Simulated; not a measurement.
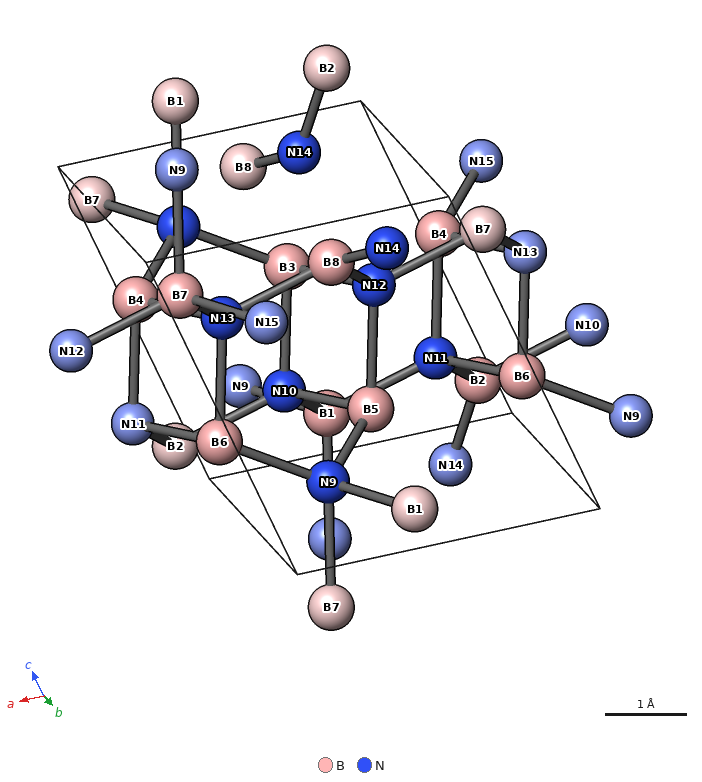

*The structure as given in the input (ball-and-stick view of the cell of the calculation, seen at an oblique angle; neighbours outside the cell are drawn fainter; atoms are numbered from 1 in the order of the input).*

Near neighbours in the crystal (not all of them lie inside the picture): B has 4 N at 1.54 to 1.60 Å; B has 3 N at 1.10 to 1.60 Å; N has 4 B at 1.54 to 1.60 Å; N has 2 B at 1.10 to 1.28 Å.

## B8N7 (charge +3): single-point calculation

System: B8N7 (defect cell, 15 atoms in the cell, total charge +3).
Method: DFT PBE, scalar-relativistic, plane waves, PAW, PAW set soft_1, no spin polarisation.

The structure derives from a Materials Project entry. Figures and captions count atoms from 1; the log counts them from 0 in places.

### What the program printed
```
Engine: dft, x86_64-unknown-linux-gnu
Pseudopotentials: kind: paw
Pseudopotential: B, paw, valence charge 3, recommended cutoff 420 eV (normal), [file]
Pseudopotential: N, paw, valence charge 5, recommended cutoff 420 eV (normal), [file]
Functional definition: PBE
  parameter kappa = 0.804
  parameter beta = 0.06672455060314922
  exchange = pbe_x(kappa = kappa, mu = beta*pi^2/3)
  correlation = pbe_c(beta = beta)
Crystal: 15 atoms, lattice volume = 99.725 Å³
Basis set: ecut = 420 eV, 1945 PW (Γ), exchange–correlation on 72×72×72 points (8 copies of the dense FFT grid, shifted against one another)
Bands: 43, of which v1, the nominal top of the filled ones, is band 28 counted from 1 (27 counted from 0)
Symmetry: 2 space group operations
Space group: Cm (ITA 8), of the structure as read, at distance tolerance 4.6e-5 Å
k-points: 68 of 216 (time reversal used)
Non-local potential: B, projectors of the file, l = 0: 2, l = 1: 2, l = 2: 1
Non-local potential: N, projectors of the file, l = 0: 2, l = 1: 2, l = 2: 1
PAW form: soft (Blöchl's): semilocal exchange-correlation on the pseudo side does not see the compensation charge
PAW one-centre angular grid: B, 110 points (default); XC on 64 Gauss nodes
PAW one-centre angular grid: N, 110 points (default); XC on 64 Gauss nodes
Initial density: superposition of atomic densities (chi_scale 0.1, normalization cell, long waves kept (reshape's long-wave potential 0.04 eV rms))
Initial wavefunctions: pseudopotential atomic-orbital guess
Functional: x = pbe(κ = 0.804, μ = 0.2195149727645171), c = pbe(β = 0.06672455060314922)
SCF iter   1: F=—  HF=-3987.802370 eV  |F-HF|=—  |Δ(HF+E_count)|=         —  Δρ=2.29e-1  dr2=5.49e1  ethr=3.10e-3  ⟨swp⟩=6.0  Hψ=11984  notcnv=0  defer=388
preconditioner: auto → Resta (q_TF=auto, 2.478 Å⁻¹)  ε∞=3.7  [insulator: Δε(μ)=2.436 eV  Ē_g=16.924 eV  σ=0.050 eV  W_gap=1.00  n_scr=18 (ndim 8)  ℏωp=27.8 eV  f_vac=0.000  D(μ)=0.00/eV (n_scr^D=0)  ε∞_Penn≈3.7]
SCF iter   2: F=—  HF=-3971.106471 eV  |F-HF|=—  |Δ(HF+E_count)|=    1.67e1  Δρ=7.49e-2  dr2=4.14e0  ethr=3.10e-3  ⟨swp⟩=4.0  Hψ=7490  notcnv=0  defer=689
preconditioner: auto → Kerker (q_TF=auto, 2.478 Å⁻¹)  [metal: Δε(μ)=0.023 eV  Ē_g=15.422 eV  σ=0.050 eV  W_gap=0.25  n_scr=18 (ndim 8)  ℏωp=27.8 eV  f_vac=0.000  D(μ)=1.00/eV (n_scr^D=0)]
SCF iter   3: F=—  HF=-3970.166348 eV  |F-HF|=—  |Δ(HF+E_count)|=   9.40e-1  Δρ=3.79e-2  dr2=1.17e0  ethr=3.10e-3  ⟨swp⟩=3.2  Hψ=5642  notcnv=0  defer=667
SCF iter   4: F=—  HF=-3969.867838 eV  |F-HF|=—  |Δ(HF+E_count)|=   2.99e-1  Δρ=7.11e-3  dr2=4.50e-2  ethr=2.09e-3  ⟨swp⟩=2.5  Hψ=4426  notcnv=0  defer=667
SCF iter   5: F=—  HF=-3969.876839 eV  |F-HF|=—  |Δ(HF+E_count)|=   9.00e-3  Δρ=2.16e-3  dr2=4.97e-3  ethr=8.04e-5  ⟨swp⟩=2.2  Hψ=5425  notcnv=0  defer=657
SCF iter   6: F=—  HF=-3969.879479 eV  |F-HF|=—  |Δ(HF+E_count)|=   2.64e-3  Δρ=5.06e-4  dr2=3.20e-4  ethr=8.87e-6  ⟨swp⟩=2.2  Hψ=4025  notcnv=0  defer=657
SCF iter   7: F=—  HF=-3969.879696 eV  |F-HF|=—  |Δ(HF+E_count)|=   2.18e-4  Δρ=1.49e-4  dr2=3.05e-5  ethr=5.71e-7  ⟨swp⟩=2.1  Hψ=4000  notcnv=0  defer=657
SCF iter   8: F=—  HF=-3969.879722 eV  |F-HF|=—  |Δ(HF+E_count)|=   2.58e-5  Δρ=3.80e-5  dr2=1.71e-6  ethr=5.44e-8  ⟨swp⟩=2.1  Hψ=3976  notcnv=0  defer=657
SCF iter   9: F=—  HF=-3969.879723 eV  |F-HF|=—  |Δ(HF+E_count)|=   5.24e-7  Δρ=1.18e-5  dr2=1.30e-7  ethr=3.06e-9  ⟨swp⟩=2.0  Hψ=4123  notcnv=0  defer=657
SCF iter  10: F=-3969.879723 eV  HF=-3969.879723 eV  |F-HF|=6.72e-10  |Δ(HF+E_count)|=   3.32e-8  Δρ=2.30e-6  dr2=6.79e-9  ethr=1.79e-10  ⟨swp⟩=18.0  Hψ=23078  notcnv=0
SCF 1 converged in 10 iterations: F = -3969.879723 eV  dr2 = 6.79e-9
  greatest PAW one-centre occupation: 0.860 electrons in one spin orbital (limit 2), on the N atom at site 13 (counted from 0), in its partial waves of l = 0
```

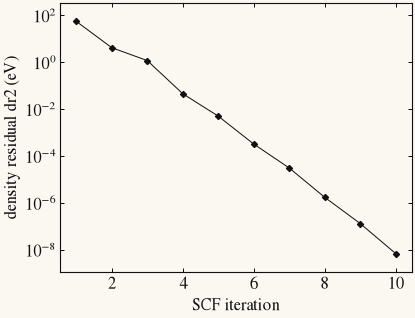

*Convergence of the self-consistent field: density residual dr2 against the SCF iteration.*

The residual falls at every step.

```
SCF converged after 10 iterations
Free energy (F): -3969.879723 eV
Harris-Foulkes:  -3969.879723 eV  (|F-HF|=6.72e-10)
Internal energy: -3969.877460 eV  (E = F + TS)
E sigma→0 (E₀):  -3969.878591 eV
Entropy (-TS):   -0.002263 eV (-0.151 meV/atom)
Fermi energy:    8.922700 eV
--- Per-component energies (eV) ---
  E_band       = 79.959148
  E_kinetic    = 1257.374636
  E_local      = -1495.534833  (includes V_loc(G=0)·N_el)
  E_nonlocal   = 307.053758
  E_hartree    = 483.759255
  E_xc         = -645.254683
  E_vxc        = -792.728919  (∫ρ·V_xc dr)
  E_paw        = -1522.273994  (= ΣΔE_a)
  E_vpaw       = -163.730358  (= ΣTr[D̂ρ^β])
  E_aug_tail   = 0.006617  (compensation charges beyond the density's cutoff)
  E_ewald      = -2355.008215
  E_smearing   = -0.002263  (= −TS)
  E_closure    = -0.000000  (closes the sum)
  E_deformation_potential = 55.776495  (in the stress; not in F)
  Σ components = -3969.879723   (vs F -3969.879723, Δ=0.00e0)
--- Forces (eV/Å), atoms counted from 1 ---
  atom   1  B     -0.49942895     0.47606962     0.00000000
  atom   2  B      6.25681860    -7.21518662     0.00000000
  atom   3  B      0.81540217     0.94875790    -3.04780762
  atom   4  B      0.81540217     0.94875790     3.04780762
  atom   5  B     -2.16424385    -2.26296348    -4.25491947
  atom   6  B     -2.16424385    -2.26296348     4.25491947
  atom   7  B      0.48362556    -0.48615075     0.00000000
  atom   8  B    -26.75713633    13.10020949     0.00000000
  atom   9  N      0.64674528     0.59241132     0.00000000
  atom  10  N     -0.18182436    -0.77500787     1.26527039
  atom  11  N     -0.18182436    -0.77500787    -1.26527039
  atom  12  N     -1.74828918     0.30994367     2.11115012
  atom  13  N     -1.74828918     0.30994367    -2.11115012
  atom  14  N     26.47891032    -2.80860469     0.00000000
  atom  15  N     -0.05166165    -0.10023877     0.00000000
  max |Σ_I F_I| component: 3.76e-5 eV/Å
--- Stress (GPa, compression-positive) ---
       66.661069     -35.074342       0.000000
      -35.074354      37.861856       0.000000
        0.000000       0.000000      17.896713
  P = ⅓ Tr σ = 40.8065 GPa (408.065 kbar)
--- Band table (eV; the first three rows and the last of 68) ---
  k-point 0: bands = ["-10.1902", "-8.0383", "-6.5770", "-6.4597", "-5.9569", "-5.4952", "-5.1861", "-0.2597", "-0.2439", "-0.1457", "1.1415", "1.2111", "1.6865", "1.8591", "2.2580", "3.0683", "4.3521", "4.3635", "4.8577", "5.5464", "6.0369", "6.4918", "7.1215", "7.2376", "7.2898", "8.1096", "8.4485", "8.9556", "9.0689", "13.5915", "14.8781", "15.0577", "15.6538", "16.2479", "16.6218", "17.1594", "17.6828", "17.9290", "18.3171", "18.3675", "18.4822", "18.9352", "19.7548"]
  k-point 1: bands = ["-10.0791", "-8.1457", "-6.7117", "-6.6044", "-5.9732", "-5.3084", "-5.2049", "-0.3866", "-0.1339", "-0.0106", "1.1303", "1.4198", "1.7253", "1.8969", "2.7589", "2.9526", "4.1619", "4.3522", "4.9434", "5.1920", "6.2985", "6.4882", "6.9879", "7.1092", "7.1887", "8.1522", "8.2507", "8.8270", "9.0097", "13.2180", "14.6320", "14.8411", "15.7534", "16.4437", "16.5465", "17.3305", "17.8023", "17.8813", "18.2233", "18.6566", "18.7539", "19.1566", "19.5374"]
  k-point 2: bands = ["-9.7772", "-8.4795", "-7.0862", "-6.6571", "-5.8297", "-5.2426", "-5.1982", "-0.7186", "0.0179", "0.6412", "1.0612", "1.5454", "2.0718", "2.2824", "2.8721", "3.3798", "3.6255", "4.4747", "4.6967", "5.3561", "5.9192", "6.2575", "6.7691", "6.7874", "7.4603", "7.6743", "8.1653", "8.7504", "9.1520", "12.5489", "13.8190", "14.5057", "15.9225", "16.2708", "16.9694", "17.5587", "17.9405", "18.3831", "18.4390", "18.7735", "19.0800", "19.2780", "19.4947"]
  k-point 67: bands = ["-9.2114", "-8.3570", "-7.7534", "-7.6029", "-5.5777", "-5.2625", "-5.0362", "-0.4948", "0.7348", "0.8243", "1.2153", "2.1116", "2.5906", "2.8147", "2.8971", "3.4684", "3.5950", "4.6171", "4.8261", "5.0611", "5.2659", "5.3432", "5.9035", "6.7883", "7.2210", "7.4300", "7.8028", "8.2904", "9.8448", "11.9522", "12.8050", "13.1934", "14.6412", "16.6497", "17.5984", "18.2207", "18.4120", "18.4972", "18.8998", "19.2458", "19.6846", "19.7733", "20.0052"]
```

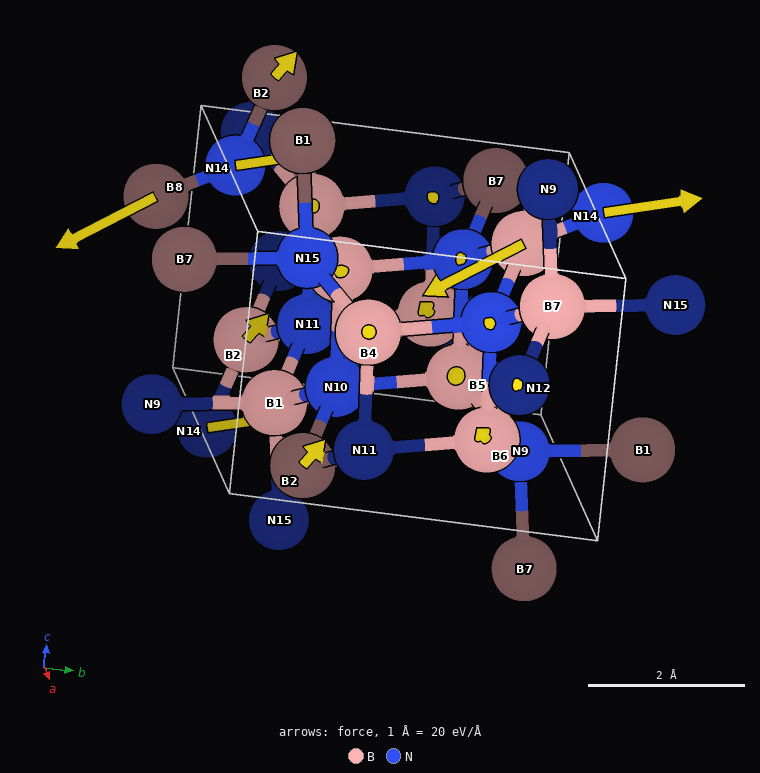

*Forces on the atoms as yellow arrows (ball-and-stick view of the cell of the calculation, seen at an oblique angle; neighbours outside the cell are drawn fainter; atoms are numbered from 1 in the order of the input); the smallest are left out.*

The largest act on B8 (29.79 eV/Å); N14 (26.63 eV/Å); B2 (9.55 eV/Å). The geometry is not a stationary point of this energy.

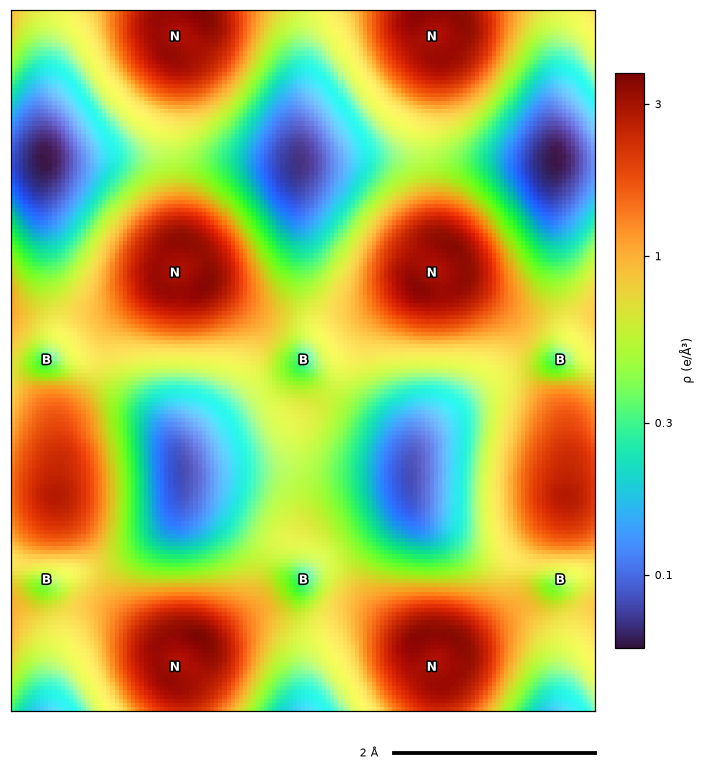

*Valence electron density on the (011̄) plane of the calculation cell.*

Atoms in the plane: B and N. Away from the nuclei the density in this plane falls to 0.06 e/Å³ at its lowest. In a PAW calculation such maps are meaningful between the atoms, not at the nuclei.

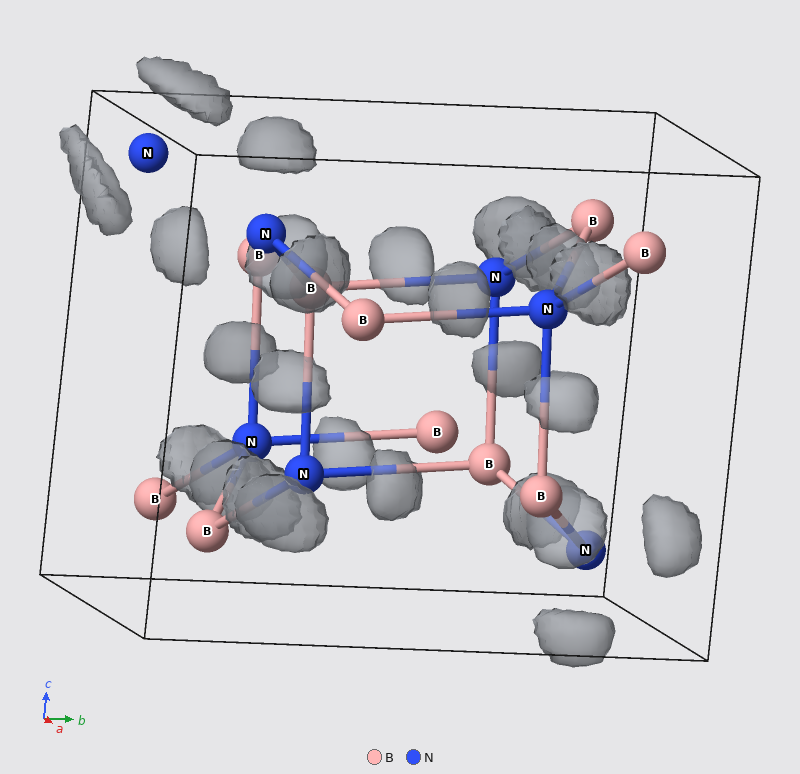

*Isosurface of the ELF at 0.85 (grey), seen slightly off an axis. Core shells and regions of very low density are left out. Sticks mark near contacts. The outline is the calculation cell.*

This output came from the following input.

### The input
```yaml
crystal:
  lattice:
    - [0.0, 0.0, -5.0982823342]
    - [4.4227374162, 0.0, -2.5491411671]
    - [0.0, -4.4227374162, -2.5491411671]
  atoms:
    - { symbol: B, position: [0.5757144903, 0.1742855097, 0.1742855097] }
    - { symbol: B, position: [0.0757144903, 0.1742855097, 0.1742855097] }
    - { symbol: B, position: [0.5, 0.3257144903, 0.6742855097] }
    - { symbol: B, position: [0.0, 0.3257144903, 0.6742855097] }
    - { symbol: B, position: [0.5, 0.6742855097, 0.3257144903] }
    - { symbol: B, position: [0.0, 0.6742855097, 0.3257144903] }
    - { symbol: B, position: [0.9242855097, 0.8257144903, 0.8257144903] }
    - { symbol: B, position: [0.4242855097, 0.8257144903, 0.8257144903] }
    - { symbol: "N", position: [0.75, 0.8126165678, 0.1873834322] }
    - { symbol: "N", position: [0.6873834322, 0.3126165678, 0.3126165678] }
    - { symbol: "N", position: [0.1873834322, 0.3126165678, 0.3126165678] }
    - { symbol: "N", position: [0.3126165678, 0.6873834322, 0.6873834322] }
    - { symbol: "N", position: [0.8126165678, 0.6873834322, 0.6873834322] }
    - { symbol: "N", position: [0.2659879892, 0.0589653836, 0.9090586379] }
    - { symbol: "N", position: [0.75, 0.1873834322, 0.8126165678] }
total_charge: 3
basis:
  ecutwfc: 420
kpoints:
  mp_grid: { grid: [6, 6, 6] }
hamiltonian:
  xc: pbe
  pseudopotentials: { kind: paw, paw: { folder: soft_1 } }
scf:
  occupations: { method: gaussian, width: 0.05 }
output:
  forces: true
  stress: true
  eigenvalues: true
  write_density: true
  write_potential: true
  elf: true
  volumetric_format: npy
```

Launch command:
```bash
dft run input.yaml --threads 4 --pin off --max-ram 8192MiB --backend cpu --events-out ev --progress --plain --runs-dir out
```

### Key numbers

- outcome: converged
- electrons treated: 56
- free energy: −3969.8797 eV
- Fermi energy: 8.923 eV
- gap on the k-point mesh: none (metallic)
- pressure: 40.81 GPa
- largest force (length of the vector): 29.792 eV/Å
- hardware: 4 threads of AMD EPYC (Zen 3), 32 GiB of memory available, shared host
- wall time: 19 s (CPU time 74 s)
- peak memory: 0.57 GiB
